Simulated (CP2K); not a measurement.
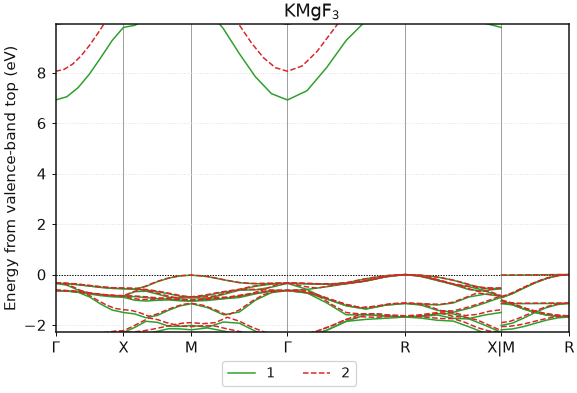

Band structures of cubic perovskite-type KMgF₃, space group Pm-3m (No. 221), 5 atoms in the cell (cubic a = 3.986 Å), by two methods on the same cell. Each is counted from its own valence-band top.

> Which curve is which? The methods: LDA, TB-mBJ.

1 is LDA; 2 is TB-mBJ. LDA gives a gap of 6.92 eV along the path and TB-mBJ gives a gap of 8.06 eV along the path.

Settings. LDA: GTH_POTENTIALS K GTH-PADE-q9, Mg GTH-PADE-q10, F GTH-PADE-q7; TZVP-MOLOPT-PBE-GTH basis, no spin polarisation, no spin-orbit coupling, 7×7×7 k mesh, Fermi-Dirac smearing of 0.1 eV (CP2K 2026.2). TB-mBJ: POTENTIAL_UZH K GTH-PBE-q9, Mg GTH-PBE-q10, F GTH-PBE-q7; TZVP-MOLOPT-PBE-GTH basis, no spin polarisation, no spin-orbit coupling, 7×7×7 k mesh, Fermi-Dirac smearing of 0.026 eV (CP2K).

Bands are joined in order of energy. The basis of atomic orbitals isn't converged, which shifts gaps and empty levels. TB-mBJ: this is a model potential without an energy functional, so only levels have meaning. TB-mBJ: the potentials were made for another functional. TB-mBJ: with pseudopotentials the parameter c of TB-mBJ lacks the core density, which can leave the gap too small. LDA, GGA and most meta-GGA functionals understate gaps.

Wall-clock times with 5 atoms in the input: LDA band structure, 25 s; TB-mBJ band structure, 1.9 min. They ran on 4 MPI ranks of Arm Neoverse V1. Launch command: `OMP_NUM_THREADS=1 mpirun -n 4 cp2k.psmp -i kmgf3_bands.inp -o kmgf3_bands.out`. Each time covers all that its run computed. The hosts were shared with other jobs.
